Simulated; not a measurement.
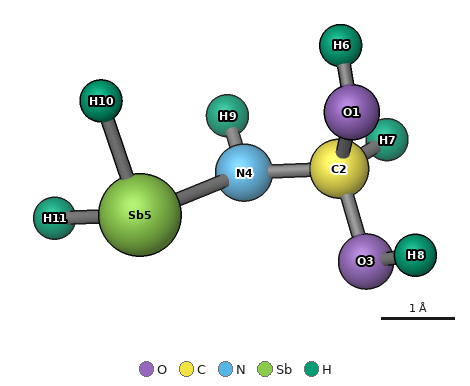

Figure 1. The input geometry (ball-and-stick view, seen at an oblique angle; atoms are numbered from 1 in the order of the input). Sticks mark near contacts.

## Molecular dynamics of CH₆NO₂Sb (part 1 of 2)

The run: molecular dynamics of CH₆NO₂Sb, SMILES OC(O)[NH][SbH2]. Method and program: RKS PBE-d3bjatm/def2-SVP.

The geometry comes from this level: PBE0-D4/def2-TZVP. Figures and captions count atoms from 1; the log counts them from 0 in places.

Input file:
```yaml
crystal:
  periodic: [false, false, false]
  atoms:
    - {symbol: O, position_ang: [-1.544242, 0.131896, 0.481588]}
    - {symbol: C, position_ang: [-0.242590, -0.230194, 0.942631]}
    - {symbol: O, position_ang: [-0.253329, -1.616885, 0.971219]}
    - {symbol: N, position_ang: [0.827068, 0.180833, 0.120139]}
    - {symbol: Sb, position_ang: [0.703473, -0.371765, -1.850345]}
    - {symbol: H, position_ang: [-1.629769, 1.088230, 0.528221]}
    - {symbol: H, position_ang: [-0.097489, 0.194016, 1.950253]}
    - {symbol: H, position_ang: [-1.154318, -1.888356, 1.171805]}
    - {symbol: H, position_ang: [1.118537, 1.129694, 0.300320]}
    - {symbol: H, position_ang: [0.052162, 1.109945, -2.446721]}
    - {symbol: H, position_ang: [2.285895, 0.215484, -2.148512]}
basis:
  gaussian: {orbitals: def2-SVP}
hamiltonian: {xc: {name: PBE}, dispersion: d3bjatm}
md: {timestep: 0.5 fs, n_steps: 30, ensemble: nve, temperature: 300, initial_velocities: maxwell_boltzmann, seed: 29}
```

Machine: 4 threads of Arm Neoverse V1, 23 GiB of memory available, shared host.

Command:
```bash
dft run in.yaml --threads 4 --pin off --events-out ev --progress --plain --max-ram 10444MiB
```

The program's output:
```
Functional definition: PBE
  name "PBE"
  cite "Perdew, Burke & Ernzerhof, Phys. Rev. Lett. 77, 3865 (1996) doi:10.1103/PhysRevLett.77.3865"
  parent pbe
  parameter kappa = 0.804
  parameter beta = 0.06672455060314922
  exchange = pbe_x(kappa = kappa, mu = beta*pi^2/3)
  correlation = pbe_c(beta = beta)
1280 factors; their error is unknown
mean field evaluation 1: about -13231.7060 eV, gradient 7.6e1 eV
mean field evaluation 2: about -13153.0418 eV, gradient 1.7e2 eV
mean field evaluation 4: about -13242.2720 eV, gradient 1.9e1 eV
mean field evaluation 8: about -13242.9890 eV, gradient 1.6e-1 eV
mean field evaluation 16: about -13242.9394 eV, gradient 2.5e-3 eV
mean field -13242.93939762 eV, -486.6690464758 hartree, gradient 3.7e-5 eV, S^2 0.000000; 0 other end points of the search recorded, 0 dependent functions left out
the calculation of the forces begins
reference -13242.93943439 eV, -486.6690478272 hartree; 29, 29 occupied and 83, 83 virtual orbitals, 1280 factors
md step     0: t =     0.00 fs  T =   300.0 K  F+E_penalty+E_count = -13243.18476435 eV  E_kin = 0.349002 eV  conserved = -13242.83576235 eV  (30 SCF iters)
these checks for a lower state are left out or cut short: starts, cluster_reference, orbital_swaps, neighbouring_geometries, increment
1280 factors; their error is unknown
mean field -13242.95253147 eV, -486.6695291360 hartree, gradient 1.7e-5 eV, S^2 0.000000; 0 other end points of the search recorded, 0 dependent functions left out
the calculation of the forces begins
reference -13242.95256831 eV, -486.6695304897 hartree; 29, 29 occupied and 83, 83 virtual orbitals, 1280 factors
md step     1: t =     0.50 fs  T =   311.1 K  F+E_penalty+E_count = -13243.19767316 eV  E_kin = 0.361864 eV  conserved = -13242.83580955 eV  (32 SCF iters)
[... from here on the SCF iterations and repeated set-up lines of each step are left out, up to the last step ...]
md step     2: t =     1.00 fs  T =   299.9 K  F+E_penalty+E_count = -13243.18426060 eV  E_kin = 0.348925 eV  conserved = -13242.83533572 eV  (32 SCF iters)
md step     3: t =     1.50 fs  T =   272.0 K  F+E_penalty+E_count = -13243.15102929 eV  E_kin = 0.316384 eV  conserved = -13242.83464488 eV  (32 SCF iters)
md step     4: t =     2.00 fs  T =   235.8 K  F+E_penalty+E_count = -13243.10831642 eV  E_kin = 0.274347 eV  conserved = -13242.83396902 eV  (32 SCF iters)
md step     5: t =     2.50 fs  T =   200.4 K  F+E_penalty+E_count = -13243.06658140 eV  E_kin = 0.233143 eV  conserved = -13242.83343841 eV  (32 SCF iters)
md step     6: t =     3.00 fs  T =   172.8 K  F+E_penalty+E_count = -13243.03416215 eV  E_kin = 0.201039 eV  conserved = -13242.83312274 eV  (31 SCF iters)
md step     7: t =     3.50 fs  T =   157.3 K  F+E_penalty+E_count = -13243.01601292 eV  E_kin = 0.182943 eV  conserved = -13242.83307006 eV  (32 SCF iters)
md step     8: t =     4.00 fs  T =   154.4 K  F+E_penalty+E_count = -13243.01289483 eV  E_kin = 0.179583 eV  conserved = -13242.83331142 eV  (32 SCF iters)
md step     9: t =     4.50 fs  T =   160.9 K  F+E_penalty+E_count = -13243.02097420 eV  E_kin = 0.187147 eV  conserved = -13242.83382690 eV  (32 SCF iters)
md step    10: t =     5.00 fs  T =   170.1 K  F+E_penalty+E_count = -13243.03231994 eV  E_kin = 0.197827 eV  conserved = -13242.83449326 eV  (32 SCF iters)
md step    11: t =     5.50 fs  T =   173.7 K  F+E_penalty+E_count = -13243.03705765 eV  E_kin = 0.202015 eV  conserved = -13242.83504274 eV  (32 SCF iters)
md step    12: t =     6.00 fs  T =   165.5 K  F+E_penalty+E_count = -13243.02763195 eV  E_kin = 0.192517 eV  conserved = -13242.83511486 eV  (32 SCF iters)
md step    13: t =     6.50 fs  T =   145.9 K  F+E_penalty+E_count = -13243.00416204 eV  E_kin = 0.169680 eV  conserved = -13242.83448170 eV  (32 SCF iters)
md step    14: t =     7.00 fs  T =   123.8 K  F+E_penalty+E_count = -13242.97736867 eV  E_kin = 0.143987 eV  conserved = -13242.83338151 eV  (32 SCF iters)
md step    15: t =     7.50 fs  T =   113.4 K  F+E_penalty+E_count = -13242.96445178 eV  E_kin = 0.131889 eV  conserved = -13242.83256289 eV  (32 SCF iters)
md step    16: t =     8.00 fs  T =   124.8 K  F+E_penalty+E_count = -13242.97787585 eV  E_kin = 0.145174 eV  conserved = -13242.83270229 eV  (32 SCF iters)
md step    17: t =     8.50 fs  T =   156.4 K  F+E_penalty+E_count = -13243.01560906 eV  E_kin = 0.181905 eV  conserved = -13242.83370434 eV  (32 SCF iters)
md step    18: t =     9.00 fs  T =   195.7 K  F+E_penalty+E_count = -13243.06245364 eV  E_kin = 0.227639 eV  conserved = -13242.83481454 eV  (30 SCF iters)
md step    19: t =     9.50 fs  T =   228.3 K  F+E_penalty+E_count = -13243.10093181 eV  E_kin = 0.265545 eV  conserved = -13242.83538674 eV  (32 SCF iters)
md step    20: t =    10.00 fs  T =   245.7 K  F+E_penalty+E_count = -13243.12110944 eV  E_kin = 0.285790 eV  conserved = -13242.83531936 eV  (32 SCF iters)
md step    21: t =    10.50 fs  T =   247.5 K  F+E_penalty+E_count = -13243.12275395 eV  E_kin = 0.287873 eV  conserved = -13242.83488072 eV  (30 SCF iters)
md step    22: t =    11.00 fs  T =   238.5 K  F+E_penalty+E_count = -13243.11178028 eV  E_kin = 0.277413 eV  conserved = -13242.83436753 eV  (30 SCF iters)
md step    23: t =    11.50 fs  T =   225.1 K  F+E_penalty+E_count = -13243.09580588 eV  E_kin = 0.261861 eV  conserved = -13242.83394501 eV  (31 SCF iters)
md step    24: t =    12.00 fs  T =   213.0 K  F+E_penalty+E_count = -13243.08140101 eV  E_kin = 0.247735 eV  conserved = -13242.83366552 eV  (32 SCF iters)
md step    25: t =    12.50 fs  T =   205.8 K  F+E_penalty+E_count = -13243.07301173 eV  E_kin = 0.239470 eV  conserved = -13242.83354191 eV  (31 SCF iters)
md step    26: t =    13.00 fs  T =   205.4 K  F+E_penalty+E_count = -13243.07259183 eV  E_kin = 0.239001 eV  conserved = -13242.83359076 eV  (32 SCF iters)
md step    27: t =    13.50 fs  T =   211.0 K  F+E_penalty+E_count = -13243.07930328 eV  E_kin = 0.245471 eV  conserved = -13242.83383188 eV  (31 SCF iters)
md step    28: t =    14.00 fs  T =   219.2 K  F+E_penalty+E_count = -13243.08929762 eV  E_kin = 0.255046 eV  conserved = -13242.83425194 eV  (31 SCF iters)
md step    29: t =    14.50 fs  T =   224.7 K  F+E_penalty+E_count = -13243.09610781 eV  E_kin = 0.261354 eV  conserved = -13242.83475350 eV  (31 SCF iters)
these checks for a lower state are left out or cut short: starts, cluster_reference, orbital_swaps, neighbouring_geometries, increment
1280 factors; their error is unknown
mean field -13242.84771343 eV, -486.6656771440 hartree, gradient 1.8e-5 eV, S^2 0.000000; 0 other end points of the search recorded, 0 dependent functions left out
the calculation of the forces begins
reference -13242.84775066 eV, -486.6656785121 hartree; 29, 29 occupied and 83, 83 virtual orbitals, 1280 factors
1280 factors; their error is unknown
mean field evaluation 256: about -13151.8479 eV, gradient 1.7e2 eV
mean field -13242.84771343 eV, -486.6656771440 hartree, gradient 2.2e-5 eV, S^2 0.000000; 1 other end points of the search recorded, 0 dependent functions left out
the calculation of the forces begins
reference -13242.84775066 eV, -486.6656785121 hartree; 29, 29 occupied and 83, 83 virtual orbitals, 1280 factors
md step    30: t =    15.00 fs  T =   221.1 K  F+E_penalty+E_count = -13243.09237376 eV  E_kin = 0.257254 eV  conserved = -13242.83511980 eV  (31 SCF iters)
```

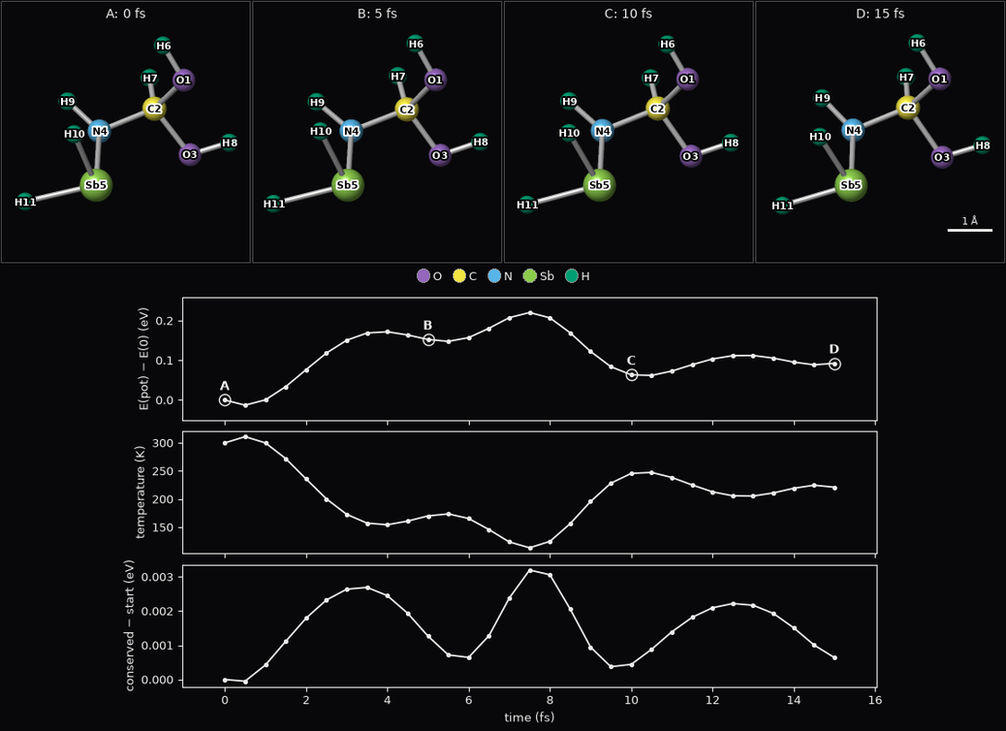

Figure 2. Frames of the molecular dynamics (ball-and-stick, seen at a tilt) above the curves, on which the letters mark them. The trajectory kept here has 31 frames over 15 fs. The temperature starts at 300 K, ranges from 113 to 311 K and averages 205 K over the second half. The potential energy ends 0.092 eV above its first value. The conserved quantity stays within 0.0032 eV. After an unweighted best fit of the last frame on the first, the root-mean-square displacement is 0.10 Å, and H10 has moved furthest (0.19 Å).

```
Total energy: -13243.09241099 eV, -486.6746696134 hartree
Atom 0 at    -1.582901     0.138409     0.502908 Å, force     0.516117     1.065882     0.207493 eV/Å
Atom 1 at    -0.239531    -0.195542     0.943194 Å, force    -0.344329    -1.471300     0.726247 eV/Å
Atom 2 at    -0.215368    -1.616222     0.877053 Å, force     0.111877     0.487817     0.243064 eV/Å
Atom 3 at     0.833856     0.207968     0.130025 Å, force     0.181711     1.128088     0.744497 eV/Å
Atom 4 at     0.700493    -0.379048    -1.843206 Å, force    -0.522635    -1.065554    -0.309896 eV/Å
Atom 5 at    -1.633439     1.127160     0.590451 Å, force    -0.169896    -0.734746    -0.108373 eV/Å
Atom 6 at    -0.101220     0.167204     2.040505 Å, force    -0.044699    -0.107291    -1.069643 eV/Å
Atom 7 at    -1.090325    -1.924082     1.166820 Å, force    -0.236883    -0.004036     0.023247 eV/Å
Atom 8 at     1.053376     1.203707     0.271495 Å, force     0.108245    -0.152332    -0.060421 eV/Å
Atom 9 at     0.291931     1.154218    -2.423248 Å, force    -0.367460     0.767337    -0.345327 eV/Å
Atom 10 at     2.295001     0.096695    -2.140886 Å, force     0.767953     0.086134    -0.050889 eV/Å
Dipole moment:    -0.206035     0.398230     0.160231 e Å
```

Trajectory as extended XYZ (Å, eV, eV/Å), 31 frames, from step=0 to step=30:
```
11
Properties=species:S:1:pos:R:3:forces:R:3 step=0 time_fs=0.0 energy=-13243.18476 temperature=300.0
O    -1.5442    0.1319    0.4816   -0.3885  -0.5938  -0.1976
C    -0.2426   -0.2302    0.9426   -0.1455  -0.2475  -0.2630
O    -0.2533   -1.6169    0.9712    0.7087  -0.3122  -0.1484
N     0.8271    0.1808    0.1201    0.2224  -0.1440   0.4712
Sb    0.7035   -0.3718   -1.8503   -0.3125  -0.7462  -0.5523
H    -1.6298    1.0882    0.5282   -0.0340   0.7075   0.0474
H    -0.0975    0.1940    1.9503    0.1518   0.3329   0.6029
H    -1.1543   -1.8884    1.1718   -0.6566  -0.1218   0.1335
H     1.1185    1.1297    0.3003    0.2380   0.6247   0.1237
H     0.0522    1.1099   -2.4467   -0.1050   0.3418  -0.1598
H     2.2859    0.2155   -2.1485    0.3212   0.1587  -0.0577
11
Properties=species:S:1:pos:R:3:forces:R:3 step=1 time_fs=0.5 energy=-13243.19767 temperature=311.1
O    -1.5446    0.1328    0.4825   -0.4009  -0.8106  -0.2002
C    -0.2433   -0.2335    0.9424   -0.0874   0.1628  -0.0390
O    -0.2512   -1.6146    0.9673    0.3766  -0.5259  -0.0475
N     0.8252    0.1794    0.1198    0.5914   0.7086   0.5459
Sb    0.7034   -0.3721   -1.8498   -0.2594  -0.5799  -0.6609
H    -1.6359    1.0857    0.5269   -0.0145   0.8598   0.0698
H    -0.0915    0.2040    1.9534    0.0866   0.1770   0.3836
H    -1.1572   -1.8869    1.1737   -0.3625  -0.0542   0.0680
H     1.1261    1.1495    0.2918   -0.0819  -0.2579   0.0194
H     0.0571    1.1240   -2.4491   -0.0550   0.2098  -0.1116
H     2.2950    0.2155   -2.1522    0.2070   0.1104  -0.0275
11
Properties=species:S:1:pos:R:3:forces:R:3 step=2 time_fs=1.0 energy=-13243.18426 temperature=299.9
O    -1.5451    0.1336    0.4833   -0.4219  -0.9119  -0.1965
C    -0.2440   -0.2367    0.9422   -0.0247   0.5836   0.1955
O    -0.2489   -1.6123    0.9635    0.0165  -0.7493   0.0624
N     0.8234    0.1781    0.1196    0.9164   1.4252   0.5816
Sb    0.7033   -0.3724   -1.8493   -0.2016  -0.4101  -0.7670
H    -1.6420    1.0852    0.5258    0.0149   0.8961   0.0864
H    -0.0853    0.2144    1.9575    0.0170   0.0115   0.1514
H    -1.1609   -1.8856    1.1757   -0.0403   0.0217  -0.0072
H     1.1336    1.1687    0.2834   -0.3601  -1.0048  -0.0462
H     0.0618    1.1386   -2.4517   -0.0063   0.0764  -0.0633
H     2.3046    0.2157   -2.1559    0.0902   0.0616   0.0029
11
Properties=species:S:1:pos:R:3:forces:R:3 step=3 time_fs=1.5 energy=-13243.15103 temperature=272.0
O    -1.5456    0.1342    0.4841   -0.4535  -0.8897  -0.1872
C    -0.2447   -0.2399    0.9420    0.0429   0.9979   0.4152
O    -0.2467   -1.6102    0.9596   -0.3297  -0.9659   0.1717
N     0.8218    0.1771    0.1195    1.1785   1.9679   0.5802
Sb    0.7031   -0.3727   -1.8488   -0.1415  -0.2426  -0.8667
H    -1.6481    1.0868    0.5249    0.0560   0.8095   0.0971
H    -0.0790    0.2248    1.9619   -0.0531  -0.1526  -0.0713
H    -1.1647   -1.8843    1.1777    0.2672   0.0923  -0.0818
H     1.1401    1.1854    0.2748   -0.5813  -1.5766  -0.0736
H     0.0666    1.1534   -2.4545    0.0393  -0.0539  -0.0165
H     2.3144    0.2161   -2.1597   -0.0248   0.0139   0.0328
11
Properties=species:S:1:pos:R:3:forces:R:3 step=4 time_fs=2.0 energy=-13243.10832 temperature=235.8
O    -1.5462    0.1348    0.4849   -0.4950  -0.7581  -0.1734
C    -0.2454   -0.2428    0.9419    0.1154   1.3904   0.6018
O    -0.2445   -1.6082    0.9557   -0.6293  -1.1617   0.2719
N     0.8204    0.1764    0.1195    1.3711   2.3338   0.5495
Sb    0.7030   -0.3730   -1.8483   -0.0812  -0.0826  -0.9575
H    -1.6541    1.0904    0.5243    0.1079   0.6157   0.1030
H    -0.0729    0.2349    1.9661   -0.1203  -0.3063  -0.2679
H    -1.1678   -1.8827    1.1795    0.5270   0.1469  -0.1474
H     1.1453    1.1984    0.2661   -0.7416  -1.9691  -0.0689
H     0.0714    1.1680   -2.4573    0.0805  -0.1774   0.0277
H     2.3242    0.2166   -2.1633   -0.1344  -0.0315   0.0613
11
Properties=species:S:1:pos:R:3:forces:R:3 step=5 time_fs=2.5 energy=-13243.06658 temperature=200.4
O    -1.5468    0.1352    0.4857   -0.5427  -0.5490  -0.1568
C    -0.2461   -0.2455    0.9419    0.1923   1.7486   0.7432
O    -0.2425   -1.6064    0.9519   -0.8605  -1.3262   0.3568
N     0.8192    0.1761    0.1196    1.4936   2.5337   0.4975
Sb    0.7029   -0.3733   -1.8478   -0.0226   0.0659  -1.0373
H    -1.6598    1.0954    0.5238    0.1670   0.3482   0.1053
H    -0.0671    0.2442    1.9697   -0.1821  -0.4429  -0.4280
H    -1.1697   -1.8808    1.1810    0.7167   0.1785  -0.1976
H     1.1487    1.2067    0.2572   -0.8423  -2.1916  -0.0392
H     0.0765    1.1822   -2.4601    0.1164  -0.2915   0.0683
H     2.3336    0.2170   -2.1669   -0.2358  -0.0737   0.0879
11
Properties=species:S:1:pos:R:3:forces:R:3 step=6 time_fs=3.0 energy=-13243.03416 temperature=172.8
O    -1.5476    0.1355    0.4865   -0.5910  -0.3024  -0.1391
C    -0.2468   -0.2478    0.9421    0.2726   2.0622   0.8331
O    -0.2405   -1.6048    0.9482   -1.0108  -1.4519   0.4221
N     0.8183    0.1762    0.1198    1.5468   2.5781   0.4309
Sb    0.7028   -0.3736   -1.8473    0.0327   0.2000  -1.1052
H    -1.6651    1.1013    0.5236    0.2282   0.0485   0.1055
H    -0.0617    0.2524    1.9723   -0.2365  -0.5576  -0.5458
H    -1.1699   -1.8785    1.1820    0.8238   0.1830  -0.2280
H     1.1500    1.2097    0.2483   -0.8857  -2.2539   0.0096
H     0.0818    1.1957   -2.4627    0.1465  -0.3942   0.1048
H     2.3425    0.2171   -2.1702   -0.3267  -0.1119   0.1120
11
Properties=species:S:1:pos:R:3:forces:R:3 step=7 time_fs=3.5 energy=-13243.01601 temperature=157.3
O    -1.5484    0.1358    0.4872   -0.6334  -0.0577  -0.1215
C    -0.2474   -0.2497    0.9424    0.3547   2.3234   0.8692
O    -0.2387   -1.6034    0.9445   -1.0742  -1.5341   0.4652
N     0.8177    0.1768    0.1200    1.5309   2.4699   0.3541
Sb    0.7027   -0.3739   -1.8469    0.0832   0.3178  -1.1605
H    -1.6699    1.1073    0.5237    0.2855  -0.2428   0.1049
H    -0.0568    0.2594    1.9736   -0.2824  -0.6477  -0.6191
H    -1.1681   -1.8757    1.1824    0.8426   0.1591  -0.2360
H     1.1493    1.2074    0.2393   -0.8720  -2.1582   0.0733
H     0.0874    1.2083   -2.4650    0.1707  -0.4842   0.1369
H     2.3506    0.2171   -2.1732   -0.4056  -0.1456   0.1334
11
Properties=species:S:1:pos:R:3:forces:R:3 step=8 time_fs=4.0 energy=-13243.01289 temperature=154.4
O    -1.5493    0.1360    0.4879   -0.6641   0.1529  -0.1047
C    -0.2479   -0.2511    0.9430    0.4360   2.5262   0.8518
O    -0.2371   -1.6023    0.9408   -1.0498  -1.5701   0.4848
N     0.8173    0.1778    0.1203    1.4440   2.2029   0.2697
Sb    0.7026   -0.3742   -1.8465    0.1279   0.4180  -1.2032
H    -1.6740    1.1127    0.5241    0.3338  -0.4924   0.1042
H    -0.0527    0.2647    1.9734   -0.3187  -0.7112  -0.6476
H    -1.1643   -1.8725    1.1823    0.7728   0.1072  -0.2207
H     1.1465    1.1999    0.2305   -0.7993  -1.8981   0.1494
H     0.0935    1.2197   -2.4671    0.1889  -0.5608   0.1644
H     2.3577    0.2166   -2.1759   -0.4715  -0.1745   0.1518
11
Properties=species:S:1:pos:R:3:forces:R:3 step=9 time_fs=4.5 energy=-13243.02097 temperature=160.9
O    -1.5504    0.1363    0.4886   -0.6785   0.3067  -0.0891
C    -0.2483   -0.2520    0.9436    0.5131   2.6656   0.7827
O    -0.2356   -1.6014    0.9373   -0.9414  -1.5597   0.4808
N     0.8172    0.1792    0.1207    1.2838   1.7641   0.1792
Sb    0.7025   -0.3745   -1.8461    0.1660   0.5001  -1.2337
H    -1.6773    1.1169    0.5246    0.3688  -0.6766   0.1040
H    -0.0493    0.2684    1.9717   -0.3448  -0.7470  -0.6318
H    -1.1587   -1.8691    1.1817    0.6194   0.0296  -0.1821
H     1.1417    1.1878    0.2221   -0.6640  -1.4605   0.2359
H     0.1001    1.2298   -2.4687    0.2012  -0.6238   0.1872
H     2.3637    0.2158   -2.1783   -0.5237  -0.1986   0.1671
```

Timing: the run behind this (11 atoms in its input) took 38 s (wall time) on 4 threads of Arm Neoverse V1. The machine was shared, and the program was a development build.
